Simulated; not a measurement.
# NaWO3: which magnetic order is lowest

Aim: find out whether NaWO3 carries moments, and which collinear order costs least.

Calculated with an electronic-structure code; r²SCAN with U = 0.75 eV on W d; plane-wave spin-polarised DFT, collinear, default PAW files, self-consistent single point.

The database entry behind the starting cell is an old determination (1949), so it need not match the best structure at ambient conditions.

## 1. The structure

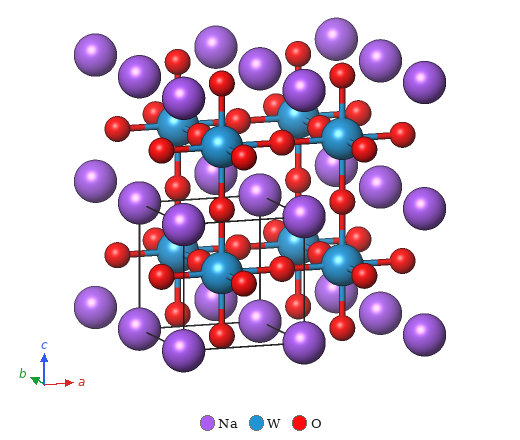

The starting structure, seen slightly off an axis (sodium purple, tungsten blue, oxygen red). 2×2×2 cells are drawn. Some periodic images of atoms are drawn too.

## 2. Order 1, typed as ferro +

A self-consistent run from these starting moments shows which magnetic state they lead to.

All moments start parallel, the simplest order.

File input.yaml:

```yaml
crystal:
  lattice:
    - [3.86, 0.0, 0.0]
    - [0.0, 3.86, 0.0]
    - [0.0, 0.0, 3.86]
  atoms:
    - { symbol: Na, position: [0.0, 0.0, 0.0] }
    - { symbol: W, position: [0.5, 0.5, 0.5], spin: 1.0 }
    - { symbol: O, position: [0.5, 0.5, 0.0] }
    - { symbol: O, position: [0.0, 0.5, 0.5] }
    - { symbol: O, position: [0.5, 0.0, 0.5] }
magnetization:
  spin_polarized: true
kpoints:
  mp_grid: { grid: [8, 8, 8] }
hamiltonian:
  xc: r2scan
  hubbard:
    sites: [{ species: W, l: d, u_eff: 0.75 }]
    projectors: ortho-atomic
scf:
  occupations: { method: fermi_dirac, width: 0.05 }
checkpoint:
  write: ground.run
  compress: false
  write_wavefunctions: false
  write_every: 100000
```

Command:

```bash
> dft run input.yaml --threads 4 --pin off --max-ram 8192MiB --backend cpu --events-out ev --progress --plain --runs-dir out
```

Numbers of over 12 decimals in the logs are rounded to 6 here.

What it wrote:

```text
Engine: dft, x86_64-unknown-linux-gnu
Pseudopotentials: kind: paw
Pseudopotential: Na, paw, valence charge 9, recommended cutoff 500 eV (meta_gga), Na.paw
Pseudopotential: W, paw, valence charge 14, recommended cutoff 500 eV (meta_gga), W.paw
Pseudopotential: O, paw, valence charge 6, recommended cutoff 500 eV (meta_gga), O.paw
Functional definition: r2SCAN
  parameter k0 = 0.174
  parameter k1 = 0.065
  parameter a1 = 4.9479
  exchange = r2scan_x(k0 = k0, k1 = k1, a1 = a1)
  correlation = r2scan_c
Crystal: 5 atoms, lattice volume = 57.512 Å³
Basis set: ecut = 500 eV, 1419 PW (Γ), exchange–correlation on 120×120×120 points (64 copies of the dense FFT grid, shifted against one another)
Bands: 26, of which v1, the nominal top of the filled ones, is band 21 counted from 1 (20 counted from 0)
Symmetry: 48 space group operations
Space group: Pm-3m (ITA 221), of the structure as read, at distance tolerance 3.9e-5 Å
Magnetic group: BNS 221.92 (UNI 1594), of the structure as read, at distance tolerance 3.9e-5 Å
k-points: 35 of 512
Non-local potential: Na, projectors of the file, l = 0: 3, l = 1: 2, l = 2: 1
Non-local potential: W, projectors of the file, l = 0: 3, l = 1: 2, l = 2: 2, l = 3: 1
Non-local potential: O, projectors of the file, l = 0: 2, l = 1: 2, l = 2: 1
PAW form: soft (Blöchl's): semilocal exchange-correlation on the pseudo side does not see the compensation charge
PAW frozen core: Na, regenerated for the run's functional (the file was generated under x = pbe(κ = 0.804, μ = 0.219515), c = pbe(β = 0.066725))
PAW frozen core: W, regenerated for the run's functional (the file was generated under x = pbe(κ = 0.804, μ = 0.219515), c = pbe(β = 0.066725))
PAW frozen core: O, regenerated for the run's functional (the file was generated under x = pbe(κ = 0.804, μ = 0.219515), c = pbe(β = 0.066725))
PAW one-centre angular grid: Na, 302 points (default); XC on 339 of its mesh's 2595 points in the sphere
PAW one-centre angular grid: W, 590 points (default); XC on 160 Gauss nodes
PAW one-centre angular grid: O, 302 points (default); XC on 160 Gauss nodes
Initial density: superposition of atomic densities (chi_scale 0.1, normalization cell, long waves kept (reshape's long-wave potential 0.01 eV rms))
Starting moments: Σ|m| = 1 μB on 1 of 5 sites
Initial wavefunctions: pseudopotential atomic-orbital guess
Functional: x = r2scan, c = r2scan; τ floored in thin density (d = 2e-4 eV/Å³)
SCF iter   1: F=—  HF=-13596.394074 eV  |F-HF|=—  |Δ(HF+E_count)|=         —  Δρ=6.81e-2 (↑6.81e-2 ↓5.96e-2)  dr2=8.20e0  dr2_τ=2.07e-1  dr2_m=2.38e-1  M=0.269 μB ∫|m|=0.361 μB  β_m=0.30  ethr=3.10e-3  ⟨swp⟩=5.8  Hψ=8224  notcnv=0
preconditioner: auto → Kerker (q_TF=auto, 2.579 Å⁻¹)  [metal: Δε(μ)=0.020 eV  Ē_g=14.567 eV  σ=0.050 eV  W_gap=0.10  n_scr=18 (ndim 8)  ℏωp=24.5 eV  f_vac=0.000  D(μ)=1.90/eV (n_scr^D=18)]
spin=Collinear: Kerker preconditioning applied to the charge; magnetization (m = ρ↑ − ρ↓) channel mixes plain (no charge-response kernel on spin).
SCF iter   2: F=—  HF=-13595.126653 eV  |F-HF|=—  |Δ(HF+E_count)|=    1.27e0  Δρ=4.37e-2 (↑4.37e-2 ↓3.66e-2)  dr2=3.18e0  dr2_τ=4.16e-2  dr2_m=1.41e-1  M=0.174 μB ∫|m|=0.278 μB  β_m=0.30  ethr=3.10e-3  ⟨swp⟩=2.0  Hψ=4077  notcnv=0  defer=55  κ⁻¹=1.0e0(r=1)
SCF iter   3: F=—  HF=-13594.471226 eV  |F-HF|=—  |Δ(HF+E_count)|=   6.55e-1  Δρ=2.10e-2 (↑2.10e-2 ↓2.02e-2)  dr2=5.28e-1  dr2_τ=3.21e-2  dr2_m=7.21e-2  M=0.157 μB ∫|m|=0.256 μB  β_m=0.30  ethr=3.10e-3  ⟨swp⟩=2.7  Hψ=3644  notcnv=0  defer=56  κ⁻¹=7.4e-3(r=2)
SCF iter   4: F=—  HF=-13594.408115 eV  |F-HF|=—  |Δ(HF+E_count)|=   6.31e-2  Δρ=1.08e-2 (↑1.08e-2 ↓9.78e-3)  dr2=9.90e-2  dr2_τ=1.77e-3  dr2_m=3.72e-2  M=0.156 μB ∫|m|=0.234 μB  β_m=0.30  ethr=1.29e-3  ⟨swp⟩=3.2  Hψ=3712  notcnv=0  defer=60  κ⁻¹=9.4e-4(r=3)
SCF iter   5: F=—  HF=-13594.403178 eV  |F-HF|=—  |Δ(HF+E_count)|=   4.94e-3  Δρ=8.16e-3 (↑7.10e-3 ↓8.16e-3)  dr2=4.25e-2  dr2_τ=1.02e-3  dr2_m=1.95e-2  M=0.154 μB ∫|m|=0.215 μB  β_m=0.30  ethr=2.42e-4  ⟨swp⟩=2.5  Hψ=2887  notcnv=0  defer=60  κ⁻¹=8.2e-4(r=4)
SCF iter   6: F=—  HF=-13594.404500 eV  |F-HF|=—  |Δ(HF+E_count)|=   1.32e-3  Δρ=5.21e-3 (↑5.21e-3 ↓4.58e-3)  dr2=3.84e-3  dr2_τ=5.12e-4  dr2_m=1.06e-2  M=0.152 μB ∫|m|=0.197 μB  β_m=0.30  ethr=1.04e-4  ⟨swp⟩=2.1  Hψ=3563  notcnv=0  defer=57  κ⁻¹=5.1e-6(r=5)
SCF iter   7: F=—  HF=-13594.412666 eV  |F-HF|=—  |Δ(HF+E_count)|=   8.17e-3  Δρ=4.54e-3 (↑3.37e-3 ↓4.54e-3)  dr2=9.24e-3  dr2_τ=1.91e-4  dr2_m=5.85e-3  M=0.149 μB ∫|m|=0.183 μB  β_m=0.72  ethr=9.36e-6  ⟨swp⟩=2.1  Hψ=3528  notcnv=0  defer=57
Mixer restart at iter 7: flushing history
spin-set hold released at iteration 7 (site moments contracting): the magnetisation degrees of freedom join the quasi-Newton model from the next iteration; the mixer history was flushed
SCF iter   8: F=—  HF=-13594.414172 eV  |F-HF|=—  |Δ(HF+E_count)|=   1.51e-3  Δρ=2.12e-3 (↑1.45e-3 ↓2.12e-3)  dr2=2.61e-3  dr2_τ=8.62e-5  dr2_m=1.03e-3  M=0.140 μB ∫|m|=0.156 μB  β_m=1.20  ethr=9.36e-6  ⟨swp⟩=2.0  Hψ=2675  notcnv=0  defer=56  κ⁻¹=1.0e0(r=1)
SCF iter   9: F=—  HF=-13594.414730 eV  |F-HF|=—  |Δ(HF+E_count)|=   5.59e-4  Δρ=5.49e-4 (↑5.03e-4 ↓5.49e-4)  dr2=3.56e-4  dr2_τ=1.14e-5  dr2_m=3.98e-5  M=0.123 μB ∫|m|=0.126 μB  β_m=1.20  ethr=6.37e-6  ⟨swp⟩=2.0  Hψ=2701  notcnv=0  defer=56  κ⁻¹=4.8e-2(r=2)
[...]
SCF 1 converged in 25 iterations: F = -13594.415690 eV  dr2 = 3.38e-11
  greatest PAW one-centre occupation: 1.000 electrons in one spin orbital (limit 2), on the Na atom at site 0 (counted from 0), in its partial waves of l = 0
Starting moments: Σ|m| = 4 μB on 1 of 5 sites
[...]
preconditioner: auto → Resta (q_TF=auto, 2.579 Å⁻¹)  ε∞=3.8  [insulator: Δε(μ)=0.178 eV  Ē_g=14.715 eV  σ=0.050 eV  W_gap=0.63  n_scr=18 (ndim 8)  ℏωp=24.5 eV  f_vac=0.000  D(μ)=0.16/eV (n_scr^D=0)  ε∞_Penn≈3.8]
spin=Collinear: Resta preconditioning applied to the charge; magnetization (m = ρ↑ − ρ↓) channel mixes plain (no charge-response kernel on spin).
[...]
spin-set hold released at iteration 7 (site moments contracting): the magnetisation degrees of freedom join the quasi-Newton model from the next iteration; the mixer history was flushed
[...]
SCF iter  18: F=-13594.415676 eV  HF=-13594.415674 eV  |F-HF|=1.23e-6  |Δ(HF+E_count)|=   5.33e-6  Δρ=4.27e-5 (↑4.27e-5 ↓4.25e-5)  dr2=7.23e-9  dr2_τ=1.37e-7  dr2_m=9.54e-7  M=0.069 μB ∫|m|=0.070 μB  β_m=1.20  ethr=4.24e-11  ⟨swp⟩=4.0  Hψ=5525  notcnv=0  κ⁻¹=1.5e-7(r=8)
SCF iter  19: F=-13594.415677 eV  HF=-13594.415676 eV  |F-HF|=1.11e-6  |Δ(HF+E_count)|=   1.14e-6  Δρ=4.06e-5 (↑4.06e-5 ↓4.04e-5)  dr2=7.79e-9  dr2_τ=1.24e-7  dr2_m=8.62e-7  M=0.068 μB ∫|m|=0.069 μB  β_m=1.20  ethr=1.76e-11  ⟨swp⟩=3.6  Hψ=5033  notcnv=0  κ⁻¹=5.5e-9(r=8)
SCF iter  20: F=-13594.415686 eV  HF=-13594.415685 eV  |F-HF|=2.48e-7  |Δ(HF+E_count)|=   9.63e-6  Δρ=2.10e-5 (↑2.04e-5 ↓2.10e-5)  dr2=1.12e-8  dr2_τ=3.30e-8  dr2_m=2.23e-7  M=0.058 μB ∫|m|=0.059 μB  β_m=1.20  ethr=1.76e-11  ⟨swp⟩=5.0  Hψ=6846  notcnv=0  κ⁻¹=1.3e-7(r=8)
iter 21 did not close the SCF: its close was put off for a magnetic moment that had not settled (scf_convergence_deferred on its scf_iter line)
SCF iter  21: F=-13594.415688 eV  HF=-13594.415688 eV  |F-HF|=1.36e-7  |Δ(HF+E_count)|=   2.45e-6  Δρ=1.40e-5 (↑1.35e-5 ↓1.40e-5)  dr2=1.03e-8  dr2_τ=1.52e-8  dr2_m=9.76e-8  M=0.053 μB ∫|m|=0.054 μB  β_m=1.20  ethr=1.76e-11  ⟨swp⟩=4.6  Hψ=6365  notcnv=0  κ⁻¹=3.1e-6(r=8)
iter 22 did not close the SCF: its close was put off for a magnetic moment that had not settled (scf_convergence_deferred on its scf_iter line)
SCF iter  22: F=-13594.415690 eV  HF=-13594.415690 eV  |F-HF|=7.12e-9  |Δ(HF+E_count)|=   2.37e-6  Δρ=3.07e-6 (↑3.07e-6 ↓2.75e-6)  dr2=1.96e-9  dr2_τ=5.76e-10  dr2_m=3.79e-9  M=0.042 μB ∫|m|=0.043 μB  β_m=1.20  ethr=1.76e-11  ⟨swp⟩=1.0  Hψ=7594  notcnv=0  κ⁻¹=3.7e-6(r=8)
iter 23 did not close the SCF: its close was put off for a magnetic moment that had not settled (scf_convergence_deferred on its scf_iter line)
SCF iter  23: F=-13594.415690 eV  HF=-13594.415690 eV  |F-HF|=6.69e-10  |Δ(HF+E_count)|=   1.10e-7  Δρ=1.21e-6 (↑1.21e-6 ↓1.00e-6)  dr2=6.95e-10  dr2_τ=6.21e-11  dr2_m=2.88e-10  M=0.040 μB ∫|m|=0.041 μB  β_m=1.20  ethr=4.78e-12  ⟨swp⟩=1.0  Hψ=7041  notcnv=0  κ⁻¹=2.7e-5(r=8)
SCF iter  24: F=-13594.415690 eV  HF=-13594.415690 eV  |F-HF|=4.80e-10  |Δ(HF+E_count)|=   1.31e-8  Δρ=4.74e-7 (↑4.74e-7 ↓4.27e-7)  dr2=1.86e-10  dr2_τ=7.00e-12  dr2_m=1.75e-11  M=0.039 μB ∫|m|=0.040 μB  ethr=1.69e-12  ⟨swp⟩=1.0  Hψ=6860  notcnv=0
SCF 2 converged in 24 iterations: F = -13594.415690 eV  dr2 = 1.86e-10
this state was not tested for a lower state beside it, because the mixer in use, unlike msr1, does not test its closes by its own steps (another_mixer; see scf.mixing.algorithm and scf.lower_state_search)
SCF converged after 25 iterations
Magnetization: 0.0390 μB (20.5195 up, 20.4805 down)
Absolute magnetization: 0.0396 μB (∫|ρ↑−ρ↓|, with the PAW one-centre terms)
Spin contamination: 0.0000 ħ² per cell (⟨S²⟩ above its minimum at these occupations)
Per-site moments (μB) at R_I (Å): [(-1.0853703592214929e-5, 1.125891), (0.017206, 0.796125), (0.00120574, 0.796125), (0.00120574, 0.796125), (0.00120574, 0.796125)]
Free energy (F): -13594.415690 eV
Harris-Foulkes:  -13594.415690 eV  (|F-HF|=2.91e-11)
Internal energy: -13594.401754 eV  (E = F + TS)
E sigma→0 (E₀):  -13594.408722 eV
Entropy (-TS):   -0.013937 eV (-2.787 meV/atom)
Fermi energy:    11.625842 eV
--- Per-component energies (eV) ---
  E_band       = -448.023057
  E_kinetic    = 1103.173858
  E_local      = -3114.768173  (includes V_loc(G=0)·N_el)
  E_nonlocal   = 257.264853
  E_hartree    = 1098.097934
  E_xc         = -506.291432
  E_vxc        = -632.418135  (∫ρ·V_xc dr)
  E_hubbard    = 0.894398  (on-site DFT+U / exact-exchange correction)
  E_vhub       = 0.292110  (the Hubbard potential's part of the band-sum identity)
  E_paw        = -9340.695744  (= ΣΔE_a)
  E_vpaw       = -296.544011  (= ΣTr[D̂ρ^β])
  E_aug_tail   = 0.003140  (compensation charges beyond the density's cutoff)
  E_vtau       = 38.777165  (kinetic-family band-sum trace: ∫τ·v_τ [+ j·A + Jᵃ·Aᵃ] dr)
  E_ewald      = -3091.370548
  E_core_change = -0.710039  (= ΣΔE_core)
  E_smearing   = -0.013937  (= −TS)
  E_closure    = -0.000000  (closes the sum)
  Σ components = -13594.415690   (vs F -13594.415690, Δ=0.00e0)
Occupation matrices written to <dir>
```

The job ended after 12 s (4 threads of Intel Xeon 6975P-C (Granite Rapids), shared host; peak memory 0.69 GiB; 41 s of CPU time).

In the SCF lines HF is the Harris–Foulkes energy and dr2 the Hartree energy of the density residual, in eV; the loop may stop once dr2 is under the threshold and the program's other checks hold. Hψ counts applications of the Hamiltonian.

Site moment by atom:

| atom | site moment (μB) |
| --- | --- |
| Na1 | 0.0000 |
| W2 | 0.0172 |
| O3 | 0.0012 |
| O4 | 0.0012 |
| O5 | 0.0012 |

The run ends non-magnetic by the rule used here (no moment over 0.15 μB; the largest is 0.017).

## 3. Order 2, typed as antiferro q=(1/2,1/2,1/2) +−

Wavevectors q are in fractions of the reciprocal vectors of the first cell as typed.

Opposed moments come next; the k mesh has the same density, so that energies compare.

The cell is doubled to 10 atoms to hold this order.

input.yaml, the sections that differ from step 2:

```yaml
crystal:
  lattice:
    - [7.72, 0.0, 0.0]
    - [3.86, 3.86, 0.0]
    - [3.86, 0.0, 3.86]
  atoms:
    - { symbol: Na, position: [0.0, 0.0, 0.0] }
    - { symbol: Na, position: [0.5, 0.0, 0.0] }
    - { symbol: W, position: [0.75, 0.5, 0.5], spin: 1.0 }
    - { symbol: W, position: [0.25, 0.5, 0.5], spin: -1.0 }
    - { symbol: O, position: [0.0, 0.5, 0.0] }
    - { symbol: O, position: [0.5, 0.5, 0.0] }
    - { symbol: O, position: [0.5, 0.5, 0.5] }
    - { symbol: O, position: [0.0, 0.5, 0.5] }
    - { symbol: O, position: [0.0, 0.0, 0.5] }
    - { symbol: O, position: [0.5, 0.0, 0.5] }
kpoints:
  mp_grid: { grid: [4, 8, 8] }
# magnetization, hamiltonian, scf, checkpoint: as in step 2
```

What it wrote:

```text
[...]
Crystal: 10 atoms, lattice volume = 115.025 Å³
Basis set: ecut = 500 eV, 2891 PW (Γ), exchange–correlation on 240×160×160 points (64 copies of the dense FFT grid, shifted against one another)
Bands: 52, of which v1, the nominal top of the filled ones, is band 41 counted from 1 (40 counted from 0)
Symmetry: 48 space group operations
[...]
k-points: 19 of 256
[...]
Starting moments: Σ|m| = 2 μB on 2 of 10 sites
Starting magnetic order: antiferromagnet; a translation exchanges its spin sublattices: spin-degenerate at every k-point
[...]
SCF iter   1: F=—  HF=-27192.769167 eV  |F-HF|=—  |Δ(HF+E_count)|=         —  Δρ=6.40e-2 (↑6.40e-2 ↓6.40e-2)  dr2=1.64e1  dr2_τ=4.16e-1  dr2_m=4.89e-1  M=0.000 μB ∫|m|=0.588 μB  β_m=0.30  ethr=3.10e-3  ⟨swp⟩=5.9  Hψ=3631  notcnv=0  defer=3
[...]
SCF iter  17: F=-27188.831370 eV  HF=-27188.831370 eV  |F-HF|=8.40e-10  |Δ(HF+E_count)|=   4.09e-9  Δρ=4.57e-7 (↑4.57e-7 ↓4.57e-7)  dr2=1.68e-9  dr2_τ=8.02e-12  dr2_m=5.20e-11  M=0.000 μB ∫|m|=0.000 μB  ethr=1.31e-11  ⟨swp⟩=1.0  Hψ=2448  notcnv=0
SCF 1 converged in 17 iterations: F = -27188.831370 eV  dr2 = 1.68e-9
[...]
Starting moments: Σ|m| = 8 μB on 2 of 10 sites
SCF iter   1: F=-27180.287193 eV  HF=-27187.812745 eV  |F-HF|=7.53e0  |Δ(HF+E_count)|=         —  Δρ=1.07e-1 (↑1.07e-1 ↓1.07e-1)  dr2=1.62e1  dr2_τ=1.34e0  dr2_m=8.35e0  M=0.000 μB ∫|m|=2.050 μB  β_m=0.30  ethr=3.10e-3  ⟨swp⟩=5.9  Hψ=6919  notcnv=0  defer=44
[...]
SCF iter  17: F=-27188.831370 eV  HF=-27188.831370 eV  |F-HF|=8.03e-9  |Δ(HF+E_count)|=   2.28e-8  Δρ=1.36e-6 (↑1.36e-6 ↓1.36e-6)  dr2=1.68e-8  dr2_τ=1.11e-10  dr2_m=7.02e-11  M=-0.000 μB ∫|m|=0.000 μB  ethr=6.63e-11  ⟨swp⟩=1.0  Hψ=4941  notcnv=0
SCF 2 converged in 17 iterations: F = -27188.831370 eV  dr2 = 1.68e-8
WARN: the starting moments were not kept: the SCF closed with an absolute magnetisation of 1.1e-5 μB, where they sum to 2 μB in size (2 sites). That is at most 0.1 of that sum. Measured as dr2_m measures the in/out step, that magnetisation stands 1.9e-11 eV from none, at or under the dr2_threshold of 1.0e-7 eV: it is no larger than a step whose dr2_m would equal this threshold. The system may hold no moment; this SCF [...]
SCF converged after 17 iterations
Magnetization: 0.0000 μB (41.0000 up, 41.0000 down)
Absolute magnetization: 0.0000 μB (∫|ρ↑−ρ↓|, with the PAW one-centre terms)
[...]
Per-site moments (μB) at R_I (Å): [(3.8924397360640784e-17, 1.125891), (-3.892439736064084e-17, 1.125891), (-2.448043060700871e-6, 0.796125), (2.4480430607008736e-6, 0.796125), (-1.0597228495207741e-17, 0.796125), (1.0597228495207733e-17, 0.796125), (1.726282646020516e-17, 0.796125), (-1.72628300881159e-17, 0.796125), (1.8572331789297456e-17, 0.796125), (-1.857233178929747e-17, 0.796125)]
Free energy (F): -27188.831370 eV
[...]
Internal energy: -27188.803036 eV  (E = F + TS)
E sigma→0 (E₀):  -27188.817203 eV
Entropy (-TS):   -0.028334 eV (-2.833 meV/atom)
Fermi energy:    11.627243 eV
[...]
--- Band table (eV; the first three rows and the last of 38) ---
  k-point 0 ↑: bands = [... 37 lower, 8.0958, 8.0958, 8.0958, 9.9164, 9.9164, 9.9164, 14.0528, 14.4999, ... 7 higher]
  k-point 1 ↑: bands = [... 37 lower, 7.9388, 7.9388, 8.0928, 9.9285, 10.4932, 10.4932, 14.2022, 14.2022, ... 7 higher]
  k-point 2 ↑: bands = [... 37 lower, 7.4421, 7.4421, 8.0855, 9.9580, 11.6327, 11.6327, 13.6372, 13.6372, ... 7 higher]
  k-point 18 ↓: bands = [... 37 lower, 7.1333, 7.4519, 7.4519, 12.2761, 12.2761, 12.5891, 12.5891, 12.5892, ... 7 higher]
Occupation matrices written to <dir>
```

It took 24 s on 4 threads; peak memory 1.2 GiB.

[end of part 1 of 2]

[Logs and program files are shortened in this print: banners, set-up blocks, solver, clock and traceback lines can be left out without a mark of their own.]

[Logs are printed without paths, hosts, clocks, repeated set-up lines and the standing remarks that a program may print on its own settings, such as how far it seeks lower states.]

[Hosts, paths, dates, database ids (printed as entryN), source tags and the programs' standing remarks are cut or masked in the printed files.]

[Where a cell is said to come from a database of computed structures, the database is the Materials Project.]
